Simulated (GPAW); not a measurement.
# Dielectric function and optical constants of AlP

Aim: the dielectric function of AlP, and the optical constants that follow from it. The cell comes from an older database entry, whose edges can differ from later determinations, mostly by under a per cent.

Main program and level: GPAW 26.7.0; DFT, PBE, plane-wave PAW (GPAW data sets), scalar-relativistic, RPA, optical limit.

The database entry behind the starting cell differs from later determinations by our own check (0.1 to 0.3 % short, probably kX units), so it need not match the best structure at ambient conditions.

**1. Starting point**

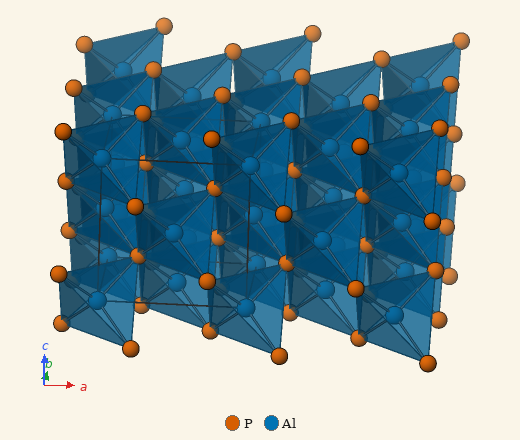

The cell as given, slightly off an axis (phosphorus orange, aluminium blue). 2×2×1 cells are drawn. This picture shows the conventional cell, with its axes. Some periodic images of atoms are drawn too.

As a file:

```xyz
2
Lattice="0.0000 2.7255 2.7255 2.7255 0.0000 2.7255 2.7255 2.7255 0.0000" Properties=species:S:1:pos:R:3 pbc="T T T"
P     4.0882    4.0882    4.0882
Al    0.0000    0.0000    0.0000
```

**2. Dielectric function, RPA**

Local fields let the induced charge screen the field inside the cell, which as a rule lowers ε, most along directions where the density is uneven.

Input file df.py:

```python
from gpaw.response.df import DielectricFunction

df = DielectricFunction('full.gpw', frequencies={'type': 'nonlinear', 'domega0': 0.03, 'omega2': 8},
                        ecut=50,
                        eta=0.15,
                        nbands=25,
                        txt='df.txt')
for direction in ['x', 'z']:
    df.get_dielectric_function(xc='RPA', direction=direction, filename=f'df_{direction}.csv')
```

Launch:

```sh
> OMP_NUM_THREADS=1 python df.py
```

Before running: what should come out for the electronic dielectric constant ε∞, mean over x, y and z (RPA); and main peak of Im epsilon, first axis?

At this level (PBE, RPA) AlP has ε∞ = 7.62 and n = 2.79 at 1550 nm, and Im ε peaks at 4.5 eV. Local fields change the static value along x from 8.66 to 7.62 (-12 %). Distinct maxima of Im ε, read by a parabola through the highest points, lie at 4.52 eV (21) and 5.66 eV (14).

```
electronic dielectric constant ε∞, mean over x, y and z (by symmetry where fewer were run) (RPA) : 7.62
main peak of Im epsilon, first axis                                                              : 4.52 eV
```

Excitons and phonon-assisted transitions are missing; PBE gaps are as a rule too small, which pulls the onset down and ε∞ up. The sum runs over mesh points, so small or evenly spaced maxima can still be ripples of the mesh.

Wall times in the study that this comes from, which may hold more runs than are used here (GPAW, PBE, AlP, 2 atoms, cutoff 500 eV), all on 1 thread of Arm Neoverse V2, shared host:

| run | k-mesh | local-field cutoff | wall time |
| --- | --- | --- | --- |
| SCF | 7×7×7 | – | 3 s |
| states at fixed density | 11×11×11 | – | 20 s |
| dielectric function | 11×11×11 | 50 eV | 3 s |

Each time is that of one step. Some steps read the files of earlier runs, which need not all be listed here.

[Machine, clock and banner lines and Python warnings are left out of the logs.]

[Logs are printed without paths, hosts, clocks, repeated set-up lines and the standing remarks that a program may print on its own settings, such as how far it seeks lower states.]

[Hosts, paths, dates, database ids (printed as entryN), source tags and the programs' standing remarks are cut or masked in the printed files.]
